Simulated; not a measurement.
## Ti: single-point calculation

The run: single-point calculation of Ti (P6/mmm, 3 atoms in the cell). Method and program: DFT PBE, scalar-relativistic, plane waves, PAW, PAW set soft_1, no spin polarisation.

The structure derives from a Materials Project entry. Figures and captions count atoms from 1; the log counts them from 0 in places.

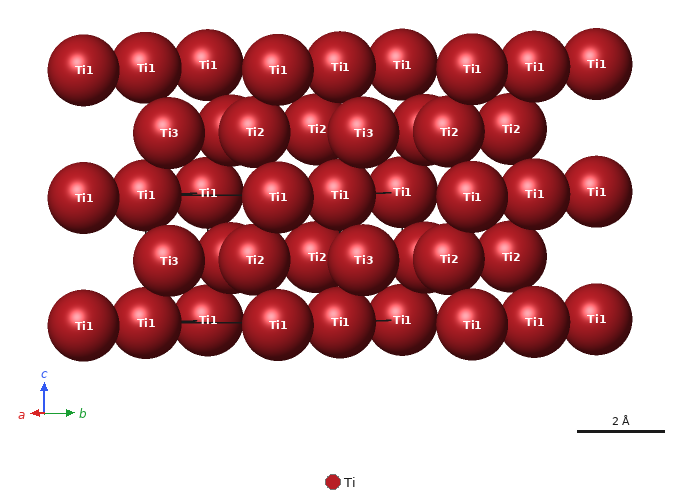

Figure 1. The structure as given in the input (spheres-only view of the cell of the calculation, repeated 2 × 2 × 2, seen at an oblique angle; atoms are numbered from 1 in the order of the input). An atom can appear more than once, as a periodic image.

Input file
```yaml
crystal:
  lattice:
    - [4.5790987804, 0.0, 0.0]
    - [-2.2895493902, 3.9656158702, 0.0]
    - [0.0, 0.0, 2.945]
  atoms:
    - { symbol: Ti, position: [0.0, 0.0, 0.0] }
    - { symbol: Ti, position: [0.3333333333, 0.6666666667, 0.5] }
    - { symbol: Ti, position: [0.6666666667, 0.3333333333, 0.5] }
basis:
  ecutwfc: 520.0
kpoints:
  mp_grid: { grid: [12, 12, 14] }
hamiltonian:
  xc: pbe
  pseudopotentials: { kind: paw, paw: { folder: soft_1 } }
scf:
  occupations: { method: gaussian, width: 0.15 }
output:
  forces: true
  stress: true
  eigenvalues: true
  write_density: true
  write_potential: true
  elf: true
  volumetric_format: npy
```

Run on 2 threads of Arm Neoverse N1, 98 GiB of memory available, shared host.

Command:
```bash
dft run input.yaml --threads 2 --pin off --max-ram 4096MiB --backend cpu --events-out ev --progress --plain --runs-dir out
```

Output
```
Engine: dft, aarch64-unknown-linux-gnu
Pseudopotentials: kind: paw
Pseudopotential: Ti, paw, valence charge 12, recommended cutoff 420 eV (normal), [file]
Functional definition: PBE
  parameter kappa = 0.804
  parameter beta = 0.06672455060314922
  exchange = pbe_x(kappa = kappa, mu = beta*pi^2/3)
  correlation = pbe_c(beta = beta)
Crystal: 3 atoms, lattice volume = 53.478 Å³
Basis set: ecut = 520 eV, 1457 PW (Γ), exchange–correlation on 72×72×48 points (8 copies of the dense FFT grid, shifted against one another)
Bands: 22, of which v1, the nominal top of the filled ones, is band 18 counted from 1 (17 counted from 0)
Symmetry: 24 space group operations
Space group: P6/mmm (ITA 191), of the structure as read, at distance tolerance 3.8e-5 Å
k-points: 152 of 2016
Non-local potential: Ti, projectors of the file, l = 0: 3, l = 1: 2, l = 2: 3, l = 3: 1
PAW form: soft (Blöchl's): semilocal exchange-correlation on the pseudo side does not see the compensation charge
PAW one-centre angular grid: Ti, 590 points (default); XC on 64 Gauss nodes
Initial density: superposition of atomic densities (chi_scale 0.1, normalization cell)
Initial wavefunctions: pseudopotential atomic-orbital guess
Functional: x = pbe(κ = 0.804, μ = 0.2195149727645171), c = pbe(β = 0.06672455060314922)
SCF iter   1: F=—  HF=-7499.660826 eV  |F-HF|=—  |Δ(HF+E_count)|=         —  Δρ=6.20e-2  dr2=2.46e0  ethr=3.10e-3  ⟨swp⟩=2.9  Hψ=11143  notcnv=0
preconditioner: auto → none  [metal: Δε(μ)=0.010 eV  Ē_g=2.661 eV  σ=0.150 eV  W_gap=0.04  n_scr=8 (ndim 8)  ℏωp=17.6 eV  f_vac=0.000  D(μ)=2.36/eV (n_scr^D=26)  sad-step TF]
SCF iter   2: F=—  HF=-7499.144835 eV  |F-HF|=—  |Δ(HF+E_count)|=   5.16e-1  Δρ=3.13e-2  dr2=7.12e-1  ethr=3.10e-3  ⟨swp⟩=2.3  Hψ=6110  notcnv=0
SCF iter   3: F=—  HF=-7498.984042 eV  |F-HF|=—  |Δ(HF+E_count)|=   1.61e-1  Δρ=5.38e-3  dr2=2.57e-2  ethr=1.98e-3  ⟨swp⟩=2.1  Hψ=4795  notcnv=0
SCF iter   4: F=—  HF=-7498.984310 eV  |F-HF|=—  |Δ(HF+E_count)|=   2.68e-4  Δρ=1.26e-3  dr2=7.12e-4  ethr=7.14e-5  ⟨swp⟩=1.9  Hψ=4284  notcnv=0
SCF iter   5: F=—  HF=-7498.984373 eV  |F-HF|=—  |Δ(HF+E_count)|=   6.32e-5  Δρ=3.08e-4  dr2=3.90e-5  ethr=1.98e-6  ⟨swp⟩=2.1  Hψ=5391  notcnv=0
SCF iter   6: F=—  HF=-7498.984384 eV  |F-HF|=—  |Δ(HF+E_count)|=   1.14e-5  Δρ=1.16e-4  dr2=1.35e-5  ethr=1.08e-7  ⟨swp⟩=2.5  Hψ=6352  notcnv=0
SCF iter   7: F=—  HF=-7498.984384 eV  |F-HF|=—  |Δ(HF+E_count)|=   4.10e-7  Δρ=3.26e-5  dr2=9.81e-7  ethr=3.74e-8  ⟨swp⟩=2.0  Hψ=3902  notcnv=0
SCF iter   8: F=-7498.984384 eV  HF=-7498.984384 eV  |F-HF|=3.17e-8  |Δ(HF+E_count)|=   7.69e-8  Δρ=5.92e-6  dr2=3.34e-8  ethr=2.78e-10  ⟨swp⟩=7.1  Hψ=17141  notcnv=0
the search or the solves at the SCF's close seem to have found levels that the self-consistency loop had missed (the run counts 2). By its estimate they hold under 1e-12 electrons; where the run keeps them, the occupations were computed again with them
SCF 1 converged in 8 iterations: F = -7498.984384 eV  dr2 = 3.34e-8
  greatest PAW one-centre occupation: 0.999 electrons in one spin orbital (limit 2), on the Ti atom at site 0 (counted from 0), in its partial waves of l = 0
```

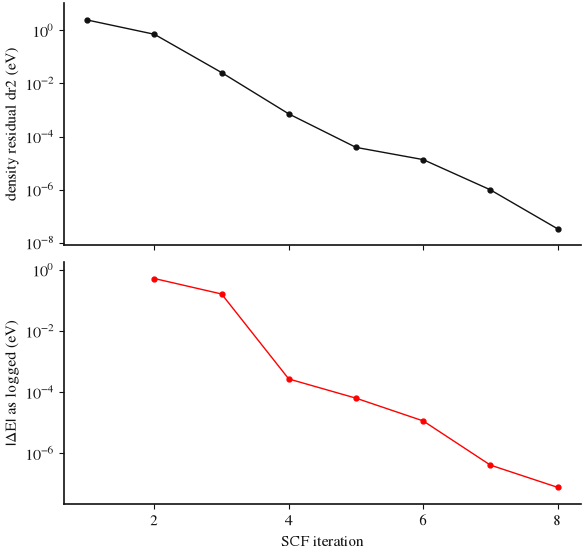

Figure 2. Convergence of the self-consistent field: density residual dr2 and size of the energy change against the SCF iteration. The residual falls at every step.

```
SCF converged after 8 iterations
Free energy (F): -7498.984384 eV
Harris-Foulkes:  -7498.984384 eV  (|F-HF|=3.17e-8)
Internal energy: -7498.950444 eV  (E = F + TS)
E sigma→0 (E₀):  -7498.967414 eV
Entropy (-TS):   -0.033939 eV (-11.313 meV/atom)
Fermi energy:    12.800948 eV
--- Per-component energies (eV) ---
  E_band       = -492.531360
  E_kinetic    = 841.250384
  E_local      = -2676.444654  (includes V_loc(G=0)·N_el)
  E_nonlocal   = 181.521946
  E_hartree    = 1058.895110
  E_xc         = -347.694099
  E_vxc        = -435.306552  (∫ρ·V_xc dr)
  E_paw        = -3126.318832  (= ΣΔE_a)
  E_vpaw       = -521.341174  (= ΣTr[D̂ρ^β])
  E_aug_tail   = -0.000084  (compensation charges beyond the density's cutoff)
  E_ewald      = -3430.160215
  E_smearing   = -0.033939  (= −TS)
  E_closure    = -0.000000  (closes the sum)
  Σ components = -7498.984384   (vs F -7498.984384, Δ=0.00e0)
--- Forces (eV/Å), atoms counted from 1 ---
  atom   1  Ti    -0.00000000     0.00000000     0.00000000
  atom   2  Ti     0.00000000     0.00000000     0.00000000
  atom   3  Ti    -0.00000000    -0.00000000    -0.00000000
  max |Σ_I F_I| component: 5.55e-17 eV/Å
--- Stress (GPa, compression-positive) ---
       -1.870842       0.000000       0.000000
        0.000000      -1.870842      -0.000000
        0.000000      -0.000000      -8.651646
  P = ⅓ Tr σ = -4.1311 GPa (-41.311 kbar)
--- Band table (eV; the first three rows and the last of 152) ---
  k-point 0: bands = ["-44.1632", "-43.8753", "-43.7083", "-20.4789", "-20.4789", "-20.3485", "-20.3485", "-20.1661", "-19.9501", "-19.8608", "-19.7740", "-19.7740", "6.7844", "10.9105", "12.1352", "12.1352", "12.2354", "12.2354", "12.9608", "13.6468", "14.0595", "14.0595"]
  k-point 1: bands = ["-44.1611", "-43.8740", "-43.7066", "-20.4754", "-20.4754", "-20.3464", "-20.3464", "-20.1801", "-19.9682", "-19.8753", "-19.7745", "-19.7745", "6.8899", "10.9827", "12.0568", "12.0568", "12.1751", "12.1751", "13.0938", "13.7282", "13.9870", "13.9870"]
  k-point 2: bands = ["-44.1551", "-43.8703", "-43.7021", "-20.4656", "-20.4656", "-20.3406", "-20.3406", "-20.2191", "-20.0186", "-19.9156", "-19.7761", "-19.7761", "7.1991", "11.1749", "11.8469", "11.8469", "12.0150", "12.0150", "13.4828", "13.9048", "13.9048", "13.9698"]
  k-point 151: bands = ["-44.1194", "-43.7628", "-43.7628", "-20.5759", "-20.4670", "-20.4670", "-20.2348", "-20.1711", "-20.1711", "-20.0489", "-20.0489", "-19.7131", "10.2875", "11.4148", "11.4148", "11.6926", "11.7066", "11.7066", "13.3775", "13.3775", "13.4882", "13.4882"]
```

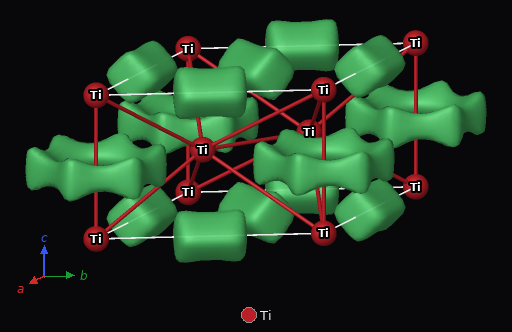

Figure 3. Isosurface of the ELF at 0.55 (green), seen slightly off an axis. Only the valence region is drawn (cores and ρ < 0.01 e/Å³ removed). Sticks mark near contacts. The outline is the cell set on symmetry axes. Along the contacts the grid gives the following. Ti–Ti (2.64 Å): the ELF is about 0.10 at the midpoint; no localised pair between them. Ti–Ti (2.94 Å): the ELF is about 0.20 at the midpoint; no shared electron pair. The fields are those of the smooth PAW valence density.

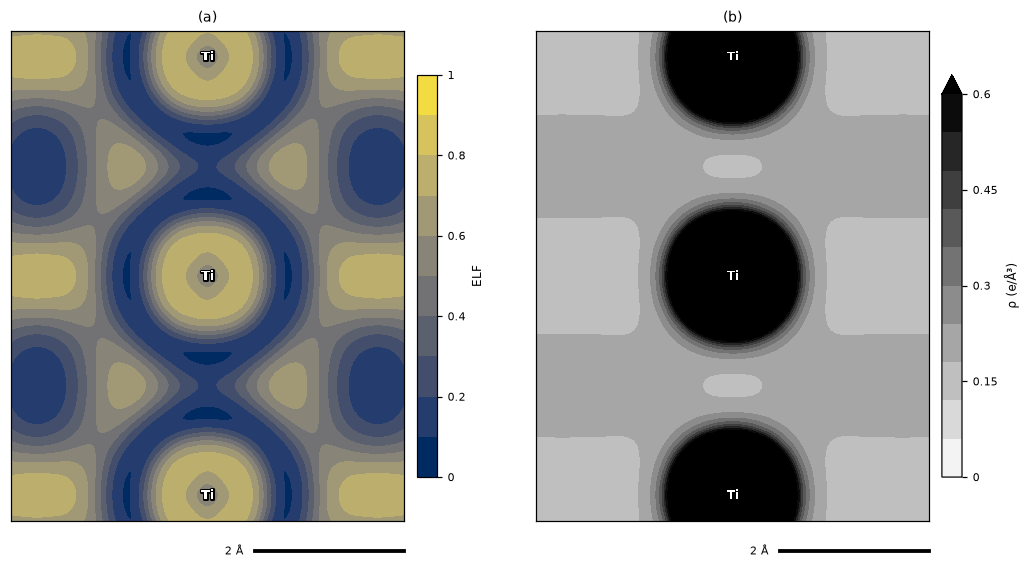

Figure 4. (a) electron localisation function; (b) valence charge density (pseudo) on the (010) plane of the conventional cell. Atoms in the plane: Ti. Ti–Ti (2.94 Å): the density is about 0.17 e/Å³ at the midpoint; the ELF is about 0.20 at the midpoint; no shared electron pair. Away from the nuclei the density in this plane falls to 0.16 e/Å³ at its lowest.The strong features right at Ti lie inside the PAW spheres (semicore, d or f shells) and say nothing about bonding.

Key numbers

- outcome: converged
- space group (tolerance 0.01 Å): P6/mmm (191)
- electrons treated: 36
- free energy: −7498.9844 eV
- Fermi energy: 12.801 eV
- gap on the k-point mesh: none (metallic)
- pressure: −4.13 GPa
- largest force (length of the vector): under 0.001 eV/Å
- wall time: 16 s (CPU time 31 s)
- peak memory: 0.46 GiB
